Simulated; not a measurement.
# GeNH3+ (doublet): correlated methods under varied settings

Aim: run GeNH3+ (doublet) at one geometry under a spread of methods and options, and see what each costs and gives.

The runs use an electronic-structure code, Gaussian basis; the settings change from run to run.

27 further runs of the same task are left out: 12 that didn't finish, 15 set aside as unsound or not needed.

### Step 1. The geometry

The geometry is a PBE0/def2-TZVP stationary point (not a proven minimum) of the parent state, kept for this charge and spin. No spin-orbit coupling is included. The filled d shell of Ge may be among the frozen orbitals whatever the setting's name suggests; the logs give the count.

5 atoms, charge 1, spin multiplicity 2.

Atoms are counted from 1 here; the program's logs count them from 0.

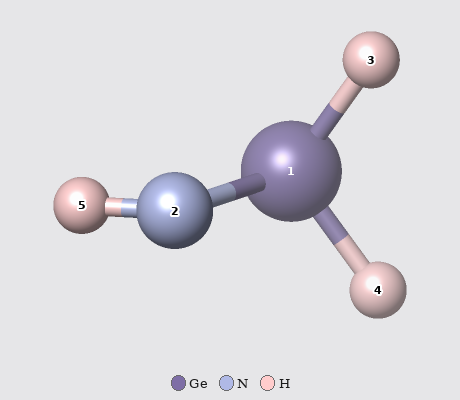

The geometry (germanium purple, nitrogen light blue, hydrogen pink); atoms are numbered from 1 in the order of the file.

### Step 2. CASSCF(1,5)/STO-3G

The input, in.yaml:

```yaml
crystal:
  periodic: [false, false, false]
  atoms:
    - {symbol: Ge, position_ang: [-0.047913, 0.000000, 0.304305]}
    - {symbol: N, position_ang: [0.195038, 0.000001, -1.544631]}
    - {symbol: H, position_ang: [0.709871, -1.259522, 0.807100]}
    - {symbol: H, position_ang: [0.709872, 1.259520, 0.807101]}
    - {symbol: H, position_ang: [-0.677115, 0.000001, -2.080067]}
basis:
  gaussian: {orbitals: STO-3G}
total_charge: 1
magnetization: {spin_polarized: false, initial_magnetization: 1}
correlation: {active_space: {window: {electrons: 1, orbitals: 5}, states: [{multiplicity: 2, weights: [1, 0.5]}], root: 1}}
accuracy: high
scf: {lower_state_search: off}
```

Started as:

```
dft run in.yaml --threads 1 --pin off --events-out ev --progress --plain --max-ram 2393MiB
```

Standard output:

```text
Functional definition: HF
  name "HF"
  cite "Fock, Z. Phys. 61, 126 (1930) doi:10.1007/BF01340294"
  parent pbe
  exchange = exact_x
  correlation = 0
these checks for a lower state are left out or cut short: stability, starts, cluster_reference, orbital_swaps, neighbouring_geometries, increment
382 factors; integrals over basis functions are off by at most 5.0e-9 eV
mean field evaluation 1: about -57323.4482 eV, gradient 3.8e1 eV
mean field evaluation 2: about -57323.4789 eV, gradient 3.8e1 eV
mean field evaluation 4: about -57331.9966 eV, gradient 8.9e0 eV
mean field evaluation 8: about -57332.5588 eV, gradient 2.9e-1 eV
mean field evaluation 16: about -57332.5567 eV, gradient 8.1e-9 eV
mean field -57332.55671503 eV, -2106.9325978747 hartree, gradient 8.2e-9 eV, S^2 0.750000; 0 other end points of the search recorded, 0 dependent functions left out
reference -57332.55671503 eV, -2106.9325978747 hartree; 21, 20 occupied and 5, 6 virtual orbitals, 382 factors
state -57332.29590534 eV, -2106.9230132953 hartree
state -57328.62066229 eV, -2106.7879506043 hartree
Total energy: -57328.62066229 eV, -2106.7879506043 hartree
Checks for a lower state left out: stability, starts, cluster_reference, orbital_swaps, neighbouring_geometries, increment
```

It took 0.24 s on 1 thread of Arm Neoverse V2, shared host.

From the report: 5 determinants; active occupations (of the averaged states) 0.67, 0.33, 0.00, 0.00, 0.00.

### Step 3. MP2 on UHF/cc-pVDZ

The input, in.yaml:

```yaml
crystal:
  periodic: [false, false, false]
  atoms:
    - {symbol: Ge, position_ang: [-0.047913, 0.000000, 0.304305]}
    - {symbol: N, position_ang: [0.195038, 0.000001, -1.544631]}
    - {symbol: H, position_ang: [0.709871, -1.259522, 0.807100]}
    - {symbol: H, position_ang: [0.709872, 1.259520, 0.807101]}
    - {symbol: H, position_ang: [-0.677115, 0.000001, -2.080067]}
basis:
  gaussian: {orbitals: cc-pVDZ}
total_charge: 1
magnetization: {spin_polarized: true, initial_magnetization: 1}
correlation: {method: mp2, electrons: valence}
accuracy: high
output: {forces: true}
```

Launched as before.

Standard output (excerpt; [...] marks lines left out):

```text
Functional definition: HF
  name "HF"
  cite "Fock, Z. Phys. 61, 126 (1930) doi:10.1007/BF01340294"
  parent pbe
[...]
1222 factors; integrals over basis functions are off by at most 4.4e-9 eV
[...]
mean field -57991.89125176 eV, -2131.1626951866 hartree, gradient 2.9e-8 eV, S^2 1.357975; 8 other end points of the search recorded, 0 dependent functions left out
10 core orbitals not correlated: weight in the atoms' cores, before any rotation towards them, 1.000 or more for the frozen orbitals, at most 0.000 for the correlated occupied ones
reference -57991.89125176 eV, -2131.1626951866 hartree; 11, 10 occupied and 35, 36 virtual orbitals, 1222 factors
second order -5.74288722 eV of doubles, -0.00000000 eV of singles
[...]
Total energy: -57997.63413898 eV, -2131.3737423993 hartree
Atom 0 at    -0.047913     0.000000     0.304305 Å, force     3.782328    -0.000001    -1.602358 eV/Å
Atom 1 at     0.195038     0.000001    -1.544631 Å, force    -1.221517    -0.000000     1.948306 eV/Å
Atom 2 at     0.709871    -1.259522     0.807100 Å, force    -1.164164    -0.092488     0.342882 eV/Å
Atom 3 at     0.709872     1.259520     0.807101 Å, force    -1.164164     0.092489     0.342882 eV/Å
Atom 4 at    -0.677115     0.000001    -2.080067 Å, force    -0.232483     0.000001    -1.031712 eV/Å
Dipole moment:    -0.468692     0.000000     0.171109 e Å
```

Run time: 10 s. Hardware: 1 thread of Arm Neoverse V2, shared host.

From the report: ⟨S²⟩ of the determinant 1.358 (pure doublet: 0.75). The determinant is far from a pure spin state, so its energy mixes those of several spin states (harmless only where they are near-degenerate, as at dissociation).

### Step 4. CCSD(T) on ROHF/cc-pVDZ

in.yaml, as its differences from that of step 3:

```diff
@@ -11,5 +11,4 @@
 total_charge: 1
-magnetization: {spin_polarized: true, initial_magnetization: 1}
-correlation: {method: mp2, electrons: valence}
+magnetization: {spin_polarized: false, initial_magnetization: 1}
+correlation: {method: ccsd_t, electrons: outside_noble_gas}
 accuracy: high
-output: {forces: true}
```

Launched as before.

Standard output (excerpt; [...] marks lines left out):

```text
Functional definition: HF
  name "HF"
  cite "Fock, Z. Phys. 61, 126 (1930) doi:10.1007/BF01340294"
  parent pbe
[...]
1222 factors; integrals over basis functions are off by at most 4.4e-9 eV
[...]
mean field -57991.40596933 eV, -2131.1448613859 hartree, gradient 7.9e-8 eV, S^2 0.750000; 5 other end points of the search recorded, 0 dependent functions left out
[...]
determinant -57991.40596933 eV, -2131.1448613859 hartree, with singles and doubles -57998.54946907 eV, -2131.4073801595 hartree
determinant -57989.20988186 eV, -2131.0641566601 hartree, with singles and doubles -57996.13124744 eV, -2131.3185121539 hartree
determinant -57989.09469605 eV, -2131.0599236598 hartree, with singles and doubles -57995.84390659 eV, -2131.3079525724 hartree
determinant -57990.97385079 eV, -2131.1289813228 hartree, with singles and doubles -57998.53728245 eV, -2131.4069323094 hartree
determinant -57990.97385079 eV, -2131.1289813228 hartree, with singles and doubles -57998.54019372 eV, -2131.4070392967 hartree
determinant -57991.40596933 eV, -2131.1448613859 hartree, with singles and doubles -57998.55539717 eV, -2131.4075980132 hartree
unrestricted determinant -57991.89125176 eV, -2131.1626951866 hartree, S^2 1.3580
15 core orbitals not correlated: weight in the atoms' cores, before any rotation towards them, 0.999 or more for the frozen orbitals, at most 0.001 for the correlated occupied ones
reference -57991.40596933 eV, -2131.1448613859 hartree; 6, 5 occupied and 35, 36 virtual orbitals, 1222 factors
second order -6.07750289 eV of doubles, -0.08033879 eV of singles
cycle   1  -7.14943102 eV  change   -3.2e-6 eV  update   4.0e-6
[...]
cycle  18  -7.14943065 eV  change   9.5e-10 eV  update  4.0e-10
perturbative correction -0.25558125 eV, -0.0093924378 hartree
Total energy: -57998.81098122 eV, -2131.4169905540 hartree
```

It took 16 s on 1 thread of Arm Neoverse V2, shared host.

From the report: correlation -7.4050 eV; T1 0.041; largest double amplitude 0.11.

### Step 5. HF/def2-mTZVP

in.yaml, as its differences from that of step 4:

```diff
@@ -9,6 +9,7 @@
 basis:
-  gaussian: {orbitals: cc-pVDZ}
+  gaussian: {orbitals: def2-mTZVP}
 total_charge: 1
-magnetization: {spin_polarized: false, initial_magnetization: 1}
-correlation: {method: ccsd_t, electrons: outside_noble_gas}
-accuracy: high
+magnetization: {spin_polarized: true, initial_magnetization: 1}
+hamiltonian: {xc: hf}
+scf: {lower_state_search: light}
+output: {orbitals: {seedname: orbitals}}
```

Launched as before.

Standard output (excerpt; [...] marks lines left out):

```text
Functional definition: HF
  name "HF"
  cite "Fock, Z. Phys. 61, 126 (1930) doi:10.1007/BF01340294"
  parent pbe
[...]
602 factors; integrals over basis functions are off by at most 1.1e-3 eV
[...]
mean field -57992.95148137 eV, -2131.2016579058 hartree, gradient 2.3e-5 eV, S^2 1.375723; 2 other end points of the search recorded, 0 dependent functions left out
reference -57992.95148137 eV, -2131.2016579058 hartree; 21, 20 occupied and 43, 44 virtual orbitals, 602 factors
Total energy: -57992.95148137 eV, -2131.2016579058 hartree
```

Wall time 3.2 s (1 thread of Arm Neoverse V2, shared host).

From the report: ⟨S²⟩ of the determinant 1.376 (pure doublet: 0.75). The determinant is far from a pure spin state, so its energy mixes those of several spin states (harmless only where they are near-degenerate, as at dissociation).

### Step 6. CASSCF(5,3)/6-31G

in.yaml, as its differences from that of step 5:

```diff
@@ -9,7 +9,6 @@
 basis:
-  gaussian: {orbitals: def2-mTZVP}
+  gaussian: {orbitals: 6-31G}
 total_charge: 1
-magnetization: {spin_polarized: true, initial_magnetization: 1}
-hamiltonian: {xc: hf}
-scf: {lower_state_search: light}
-output: {orbitals: {seedname: orbitals}}
+magnetization: {spin_polarized: false, initial_magnetization: 1}
+correlation: {active_space: {window: {electrons: 5, orbitals: 3}}}
+output: {forces: true}
```

Launched as before.

Standard output (excerpt; [...] marks lines left out):

```text
Functional definition: HF
  name "HF"
  cite "Fock, Z. Phys. 61, 126 (1930) doi:10.1007/BF01340294"
  parent pbe
[...]
480 factors; integrals over basis functions are off by at most 4.0e-4 eV
[...]
mean field -57981.94557207 eV, -2130.7971981992 hartree, gradient 4.9e-6 eV, S^2 0.750000; 4 other end points of the search recorded, 0 dependent functions left out
reference -57981.94557207 eV, -2130.7971981992 hartree; 21, 20 occupied and 23, 24 virtual orbitals, 480 factors
state -57981.94557207 eV, -2130.7971981992 hartree
[...]
Total energy: -57981.94557207 eV, -2130.7971981992 hartree
Atom 0 at    -0.047913     0.000000     0.304305 Å, force     4.169530    -0.000001    -0.582910 eV/Å
Atom 1 at     0.195038     0.000001    -1.544631 Å, force    -2.442263     0.000000     0.918543 eV/Å
Atom 2 at     0.709871    -1.259522     0.807100 Å, force    -1.253727    -0.119613     0.346164 eV/Å
Atom 3 at     0.709872     1.259520     0.807101 Å, force    -1.253727     0.119613     0.346163 eV/Å
Atom 4 at    -0.677115     0.000001    -2.080067 Å, force     0.780187     0.000000    -1.027959 eV/Å
Dipole moment:    -0.615476     0.000000     0.248090 e Å
```

It took 3.7 s on 1 thread of Arm Neoverse V2, shared host.

From the report: 3 determinants; active occupations 2.00, 2.00, 1.00. With so small a space the active step adds no correlation: the energy is the mean field's.

### Step 7. CCSD/cc-pVDZ

in.yaml, as its differences from that of step 6:

```diff
@@ -9,6 +9,6 @@
 basis:
-  gaussian: {orbitals: 6-31G}
+  gaussian: {orbitals: cc-pVDZ}
 total_charge: 1
-magnetization: {spin_polarized: false, initial_magnetization: 1}
-correlation: {active_space: {window: {electrons: 5, orbitals: 3}}}
-output: {forces: true}
+magnetization: {spin_polarized: true, initial_magnetization: 1}
+hamiltonian: {xc: {name: PBE0}}
+correlation: {method: ccsd, electrons: valence}
```

The command is unchanged.

Standard output (excerpt; [...] marks lines left out):

```text
Functional definition: PBE0
  name "PBE0"
  cite "Adamo & Barone, J. Chem. Phys. 110, 6158 (1999) doi:10.1063/1.478522"
  cite "Perdew, Burke & Ernzerhof, Phys. Rev. Lett. 77, 3865 (1996) doi:10.1103/PhysRevLett.77.3865"
  parent pbe
[...]
593 factors; integrals over basis functions are off by at most 1.1e-3 eV
[...]
mean field -58035.87565546 eV, -2132.7790922086 hartree, gradient 1.2e-6 eV, S^2 0.816502; 2 other end points of the search recorded, 0 dependent functions left out
10 core orbitals not correlated: weight in the atoms' cores, before any rotation towards them, 1.000 or more for the frozen orbitals, at most 0.000 for the correlated occupied ones
reference -57991.08967959 eV, -2131.1332379524 hartree; 11, 10 occupied and 35, 36 virtual orbitals, 593 factors
second order -7.06640208 eV of doubles, -0.39642346 eV of singles
cycle   1  -7.49126706 eV  change   -3.4e-2 eV  update   1.0e-1
[...]
cycle  14  -7.90994601 eV  change    1.3e-5 eV  update   9.2e-6
Total energy: -57998.99962559 eV, -2131.4239231066 hartree
```

It took 5.5 s on 1 thread of Arm Neoverse V2, shared host.

From the report: ⟨S²⟩ of the determinant 0.817 (pure doublet: 0.75); correlation -7.9099 eV; T1 0.013; largest double amplitude 0.10. The orbitals are Kohn-Sham ones, so correlation energy and T1 don't compare with those on Hartree-Fock orbitals.

### Step 8. HF/def2-SVP

in.yaml, as its differences from that of step 7:

```diff
@@ -9,6 +9,6 @@
 basis:
-  gaussian: {orbitals: cc-pVDZ}
+  gaussian: {orbitals: def2-SVP}
 total_charge: 1
 magnetization: {spin_polarized: true, initial_magnetization: 1}
-hamiltonian: {xc: {name: PBE0}}
-correlation: {method: ccsd, electrons: valence}
+hamiltonian: {xc: hf}
+output: {orbitals: {seedname: orbitals}}
```

The command is unchanged.

Standard output (excerpt; [...] marks lines left out):

```text
Functional definition: HF
  name "HF"
  cite "Fock, Z. Phys. 61, 126 (1930) doi:10.1007/BF01340294"
  parent pbe
[...]
610 factors; integrals over basis functions are off by at most 1.3e-3 eV
[...]
mean field -57984.21943094 eV, -2130.8807609715 hartree, gradient 6.3e-5 eV, S^2 1.370762; 2 other end points of the search recorded, 0 dependent functions left out
reference -57984.21943094 eV, -2130.8807609715 hartree; 21, 20 occupied and 40, 41 virtual orbitals, 610 factors
Total energy: -57984.21943094 eV, -2130.8807609715 hartree
```

Wall time 2.6 s (1 thread of Arm Neoverse V2, shared host).

From the report: ⟨S²⟩ of the determinant 1.371 (pure doublet: 0.75). The determinant is far from a pure spin state, so its energy mixes those of several spin states (harmless only where they are near-degenerate, as at dissociation).

### Step 9. CCSD(T) on UHF/STO-3G

in.yaml, as its differences from that of step 8:

```diff
@@ -9,6 +9,5 @@
 basis:
-  gaussian: {orbitals: def2-SVP}
+  gaussian: {orbitals: STO-3G}
 total_charge: 1
 magnetization: {spin_polarized: true, initial_magnetization: 1}
-hamiltonian: {xc: hf}
-output: {orbitals: {seedname: orbitals}}
+correlation: {method: ccsd_t, electrons: outside_noble_gas, diis_vectors: 1}
```

Same command.

Standard output (excerpt; [...] marks lines left out):

```text
Functional definition: HF
  name "HF"
  cite "Fock, Z. Phys. 61, 126 (1930) doi:10.1007/BF01340294"
  parent pbe
[...]
284 factors; integrals over basis functions are off by at most 2.9e-5 eV
[...]
mean field -57333.42902842 eV, -2106.9646548004 hartree, gradient 1.9e-6 eV, S^2 1.479548; 11 other end points of the search recorded, 0 dependent functions left out
determinant -57333.42902842 eV, -2106.9646548004 hartree, with singles and doubles -57335.98358815 eV, -2107.0585331390 hartree
determinant -57332.53992470 eV, -2106.9319808412 hartree, with singles and doubles -57335.95836641 eV, -2107.0576062573 hartree
determinant -57331.11628918 eV, -2106.8796632012 hartree, with singles and doubles -57333.26834533 eV, -2106.9587498058 hartree
determinant -57330.31042327 eV, -2106.8500481751 hartree, with singles and doubles -57333.04494601 eV, -2106.9505400323 hartree
[...]
determinant -57332.53992470 eV, -2106.9319808412 hartree, with singles and doubles -57336.01178083 eV, -2107.0595692010 hartree
determinant -57332.53399276 eV, -2106.9317628465 hartree, with singles and doubles -57335.99194326 eV, -2107.0588401838 hartree
determinant -57332.53399276 eV, -2106.9317628465 hartree, with singles and doubles -57336.01011265 eV, -2107.0595078963 hartree
15 core orbitals not correlated, not the lowest: weight in the atoms' cores, before any rotation towards them, 0.651 or more for the frozen orbitals, at most 0.307 for the correlated occupied ones
reference -57333.42902842 eV, -2106.9646548004 hartree; 6, 5 occupied and 5, 6 virtual orbitals, 284 factors
second order -1.48559077 eV of doubles, -0.00000000 eV of singles
cycle   1  -2.64429517 eV  change    4.8e-6 eV  update   4.1e-6
[...]
cycle   3  -2.64428198 eV  change    3.3e-6 eV  update   1.6e-6
perturbative correction -0.06019025 eV, -0.0022119509 hartree
Total energy: -57336.13350065 eV, -2107.0640423217 hartree
```

It took 1.8 s on 1 thread of Arm Neoverse V2, shared host.

From the report: ⟨S²⟩ of the determinant 1.480 (pure doublet: 0.75); correlation -2.7045 eV; T1 0.076; largest double amplitude 0.23. The determinant is far from a pure spin state, so its energy mixes those of several spin states (harmless only where they are near-degenerate, as at dissociation).

### Step 10. CCSD(T) on ROHF/cc-pVDZ

in.yaml, as its differences from that of step 9:

```diff
@@ -9,5 +9,6 @@
 basis:
-  gaussian: {orbitals: STO-3G}
+  gaussian: {orbitals: cc-pVDZ}
 total_charge: 1
-magnetization: {spin_polarized: true, initial_magnetization: 1}
-correlation: {method: ccsd_t, electrons: outside_noble_gas, diis_vectors: 1}
+magnetization: {spin_polarized: false, initial_magnetization: 1}
+hamiltonian: {pseudopotentials: {relativity: scalar}}
+correlation: {method: ccsd_t, electrons: outside_noble_gas}
```

Launched as before.

Standard output (excerpt; [...] marks lines left out):

```text
Functional definition: HF
  name "HF"
  cite "Fock, Z. Phys. 61, 126 (1930) doi:10.1007/BF01340294"
  parent pbe
[...]
593 factors; integrals over basis functions are off by at most 1.1e-3 eV
[...]
mean field -58457.85300142 eV, -2148.2864736464 hartree, gradient 2.0e-6 eV, S^2 0.750000; 6 other end points of the search recorded, 0 dependent functions left out
[...]
determinant -58457.85300142 eV, -2148.2864736464 hartree, with singles and doubles -58465.01141260 eV, -2148.5495404049 hartree
determinant -58455.62571652 eV, -2148.2046224360 hartree, with singles and doubles -58462.56381320 eV, -2148.4595927859 hartree
determinant -58455.57135420 eV, -2148.2026246575 hartree, with singles and doubles -58462.33240907 eV, -2148.4510888410 hartree
determinant -58457.41889014 eV, -2148.2705203510 hartree, with singles and doubles -58464.99909169 eV, -2148.5490876201 hartree
determinant -58457.41889014 eV, -2148.2705203510 hartree, with singles and doubles -58465.00207017 eV, -2148.5491970770 hartree
determinant -58457.85300142 eV, -2148.2864736464 hartree, with singles and doubles -58465.01730683 eV, -2148.5497570138 hartree
unrestricted determinant -58458.35557914 eV, -2148.3049430369 hartree, S^2 1.3652
15 core orbitals not correlated: weight in the atoms' cores, before any rotation towards them, 0.999 or more for the frozen orbitals, at most 0.002 for the correlated occupied ones
reference -58457.85300142 eV, -2148.2864736464 hartree; 6, 5 occupied and 35, 36 virtual orbitals, 593 factors
second order -6.08889110 eV of doubles, -0.08060292 eV of singles
cycle   1  -7.16430802 eV  change   -2.6e-6 eV  update   3.7e-6
perturbative correction -0.25825073 eV, -0.0094905394 hartree
Total energy: -58465.27556018 eV, -2148.5592476495 hartree
Relativity: scalar
```

Wall time 10 s (1 thread of Arm Neoverse V2, shared host).

From the report: correlation -7.4226 eV; T1 0.041; largest double amplitude 0.11.

### Step 11. All runs side by side

Where basis and cores are those of an earlier RCCSDT(Q)/cc-pVDZ run (-57998.8792 eV), and the state is the same kind, the miss against it is given.

```tsv
level	correlated	functions	energy (eV)	from RCCSDT(Q) (meV)	time
CASSCF(1,5)/STO-3G (excited root 1 of an average)		26	-57328.6207		0.24 s
MP2 on UHF/cc-pVDZ	valence	56	-57997.6341		10 s
CCSD(T) on ROHF/cc-pVDZ	outside noble gas	56	-57998.8110	68.2	16 s
HF/def2-mTZVP		64	-57992.9515		3.2 s
CASSCF(5,3)/6-31G		44	-57981.9456		3.7 s
CCSD/cc-pVDZ (on PBE0 orbitals)	valence	56	-57998.9996		5.5 s
HF/def2-SVP		61	-57984.2194		2.6 s
CCSD(T) on UHF/STO-3G	outside noble gas	26	-57336.1335		1.8 s
CCSD(T) on ROHF/cc-pVDZ (relativity set)	outside noble gas	56	-58465.2756		10 s
```

### Step 12. Results

| quantity | value |
| --- | --- |
| runs | 9 |
| quickest | CASSCF(1,5)/STO-3G (excited root 1 of an average), 0.24 s |
| slowest | CCSD(T) on ROHF/cc-pVDZ, 16 s |

In words: Total energies in different bases, with other cores or another treatment of relativity can't be set against each other. CCSD(T) on ROHF/cc-pVDZ took 67 times as long as CASSCF(1,5)/STO-3G (excited root 1 of an average); the jobs differ in more than the method.
